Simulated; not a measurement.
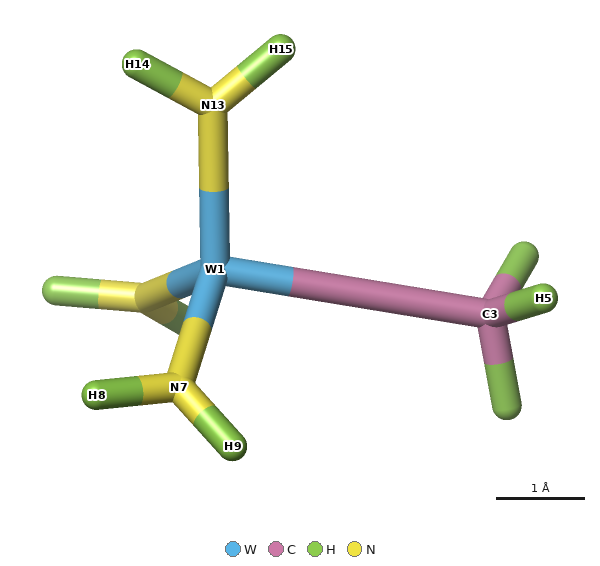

Figure 1. The structure as given in the input (stick view, seen at a tilt; atoms are numbered from 1 in the order of the input). Sticks mark near contacts.

**Run report: C₂H₉N₃W, single-point calculation**

The run: single-point calculation of C₂H₉N₃W (W(CMe)(NH2)3). Method and program: RKS r2SCAN50-d3bj/def2-TZVP.

The geometry comes from this level: r2SCAN-D4/def2-SVP. Figures and captions count atoms from 1; the log counts them from 0 in places.

### Input file
```yaml
crystal:
  periodic: [false, false, false]
  atoms:
    - {symbol: W, position_ang: [-0.001933, 0.001886, -0.735270]}
    - {symbol: C, position_ang: [0.002726, -0.002692, 1.022517]}
    - {symbol: C, position_ang: [0.006728, -0.006448, 2.496520]}
    - {symbol: H, position_ang: [-1.018471, 0.046655, 2.904110]}
    - {symbol: H, position_ang: [0.474095, -0.923338, 2.897603]}
    - {symbol: H, position_ang: [0.567854, 0.854268, 2.901848]}
    - {symbol: N, position_ang: [1.920110, -0.026945, -1.171801]}
    - {symbol: H, position_ang: [2.255782, -0.028599, -2.136332]}
    - {symbol: H, position_ang: [2.714853, -0.041025, -0.539551]}
    - {symbol: N, position_ang: [-0.938843, 1.683448, -1.159803]}
    - {symbol: H, position_ang: [-1.106955, 1.980914, -2.122222]}
    - {symbol: H, position_ang: [-1.322774, 2.374908, -0.522595]}
    - {symbol: N, position_ang: [-0.990706, -1.647516, -1.168263]}
    - {symbol: H, position_ang: [-1.165914, -1.935906, -2.132178]}
    - {symbol: H, position_ang: [-1.396563, -2.329609, -0.534552]}
basis:
  gaussian: {orbitals: def2-TZVP, fitting: {mean_field: def2-universal-jkfit}}
hamiltonian: {xc: {name: r2SCAN50}, dispersion: d3bj}
scf: {omitted_lower_state_checks: [starts]}
output: {forces: true}
```

Command:
```bash
dft run in.yaml --threads 2 --pin off --events-out ev --progress --plain --max-ram 20480MiB --backend cpu
```

### Log
```
Warning: the engine holds no damping parameters fitted to this dispersion correction and functional, so the run takes those fitted to r2scan50 beside the three-body term, which d3bj leaves out (hamiltonian.dispersion, under Limitations)
Functional definition: r2SCAN50
  name "r2SCAN50"
  cite "Bursch, Neugebauer, Ehlert & Grimme, J. Chem. Phys. 156, 134105 (2022) doi:10.1063/5.0086040"
  cite "Furness, Kaplan, Ning, Perdew & Sun, J. Phys. Chem. Lett. 11, 8208 (2020) doi:10.1021/acs.jpclett.0c02405"
  cite "Furness, Kaplan, Ning, Perdew & Sun, J. Phys. Chem. Lett. 11, 9248 (2020) doi:10.1021/acs.jpclett.0c03077"
  parent r2scan
  parameter a = 0.5
  parameter k0 = 0.174
  parameter k1 = 0.065
  parameter a1 = 4.9479
  exchange = (1 - a)*r2scan_x(k0 = k0, k1 = k1, a1 = a1) + a*exact_x
  correlation = r2scan_c
these checks for a lower state are left out or cut short: starts
770 factors; integrals over basis functions are off by at most 4.0e-1 eV
mean field evaluation 1: about -8496.5441 eV, gradient 9.2e1 eV
mean field evaluation 2: about -8469.5011 eV, gradient 1.5e2 eV
mean field evaluation 4: about -8512.7492 eV, gradient 9.0e0 eV
mean field evaluation 8: about -8512.9324 eV, gradient 2.1e-1 eV
mean field evaluation 16: about -8512.9325 eV, gradient 1.2e-4 eV
mean field -8512.93250374 eV, -312.8444992396 hartree, gradient 1.7e-5 eV, S^2 0.000000; 0 other end points of the search recorded, 0 dependent functions left out
the calculation of the forces begins
reference -8512.93251249 eV, -312.8444995610 hartree; 28, 28 occupied and 221, 221 virtual orbitals, 770 factors
Total energy: -8513.07324621 eV, -312.8496714300 hartree
Atom 0 at    -0.001933     0.001886    -0.735270 Å, force     0.002905    -0.004454     1.559778 eV/Å
Atom 1 at     0.002726    -0.002692     1.022517 Å, force    -0.002807     0.003341    -1.160801 eV/Å
Atom 2 at     0.006728    -0.006448     2.496520 Å, force     0.000957    -0.000931     0.379900 eV/Å
Atom 3 at    -1.018471     0.046655     2.904110 Å, force     0.564372    -0.028797    -0.290747 eV/Å
Atom 4 at     0.474095    -0.923338     2.897603 Å, force    -0.257815     0.504922    -0.287206 eV/Å
Atom 5 at     0.567854     0.854268     2.901848 Å, force    -0.308913    -0.473973    -0.289473 eV/Å
Atom 6 at     1.920110    -0.026945    -1.171801 Å, force     0.476852    -0.005191    -0.250808 eV/Å
Atom 7 at     2.255782    -0.028599    -2.136332 Å, force    -0.300598     0.001685     0.778782 eV/Å
Atom 8 at     2.714853    -0.041025    -0.539551 Å, force    -0.736347     0.012457    -0.496968 eV/Å
Atom 9 at    -0.938843     1.683448    -1.159803 Å, force    -0.233648     0.417010    -0.247805 eV/Å
Atom 10 at    -1.106955     1.980914    -2.122222 Å, force     0.150227    -0.265963     0.776904 eV/Å
Atom 11 at    -1.322774     2.374908    -0.522595 Å, force     0.356309    -0.640969    -0.501506 eV/Å
Atom 12 at    -0.990706    -1.647516    -1.168263 Å, force    -0.244321    -0.409656    -0.249967 eV/Å
Atom 13 at    -1.165914    -1.935906    -2.132178 Å, force     0.156483     0.258349     0.778227 eV/Å
Atom 14 at    -1.396563    -2.329609    -0.534552 Å, force     0.376343     0.632169    -0.498310 eV/Å
Dipole moment:    -0.000754     0.000822    -0.295457 e Å
Checks for a lower state left out: starts
```

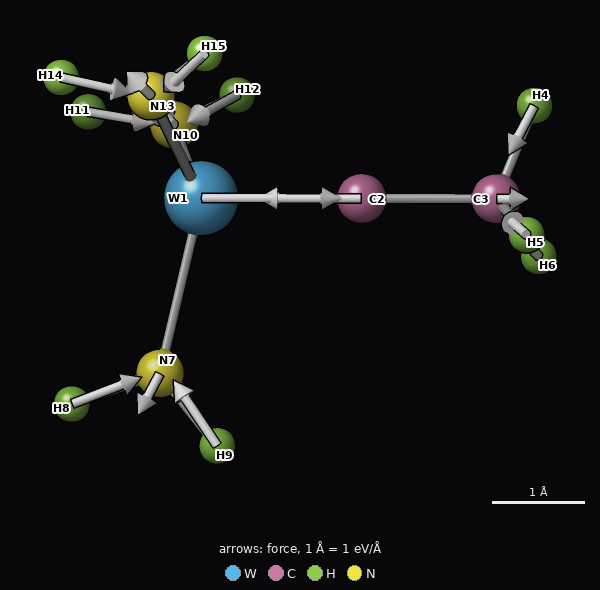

Figure 2. Forces on the atoms as white arrows (ball-and-stick view, seen on its broad side; atoms are numbered from 1 in the order of the input). The largest act on W1 (1.56 eV/Å); C2 (1.16 eV/Å); H9, H12, H15 (0.89 eV/Å); H8, H11, H14 (0.83 eV/Å), among others. The geometry is not a stationary point of this energy.

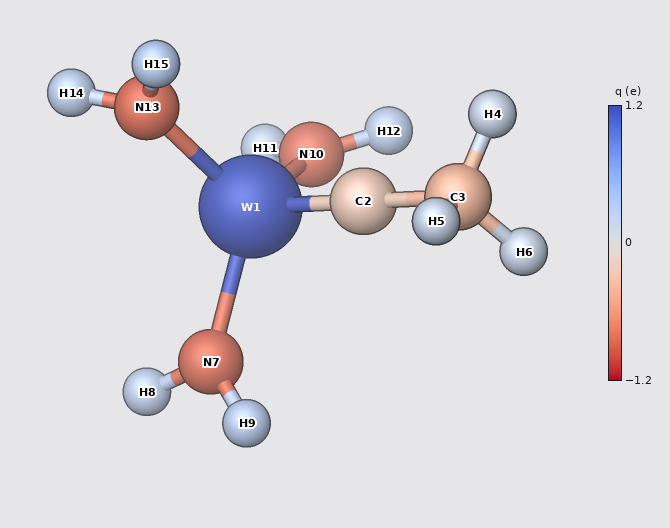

Figure 3. Mulliken charges, as the colour of each atom (ball-and-stick view, seen at an oblique angle; atoms are numbered from 1 in the order of the input). By element: W +1.14, C −0.37 to −0.22, H +0.14 to +0.27 and N −0.84 e.

### Key numbers

- outcome: converged
- total energy: −8513.0732 eV
- mean-field energy: −8512.9325 eV
- dispersion energy: −0.1407 eV
- SCF solution under orbital rotations: stable
- largest force (length of the vector): 1.560 eV/Å
- dipole moment: 1.42 D
- hardware: 2 CPU threads, shared host
- wall time: 9 s (CPU time 16 s)
- peak memory: 0.52 GiB

Warnings of the run: the dispersion correction has no parameters fitted for this combination and takes those fitted for R2SCAN50 with other terms.

Hardware used: 2 threads of AMD EPYC 7R13. The machine was shared, and the program was a development build.
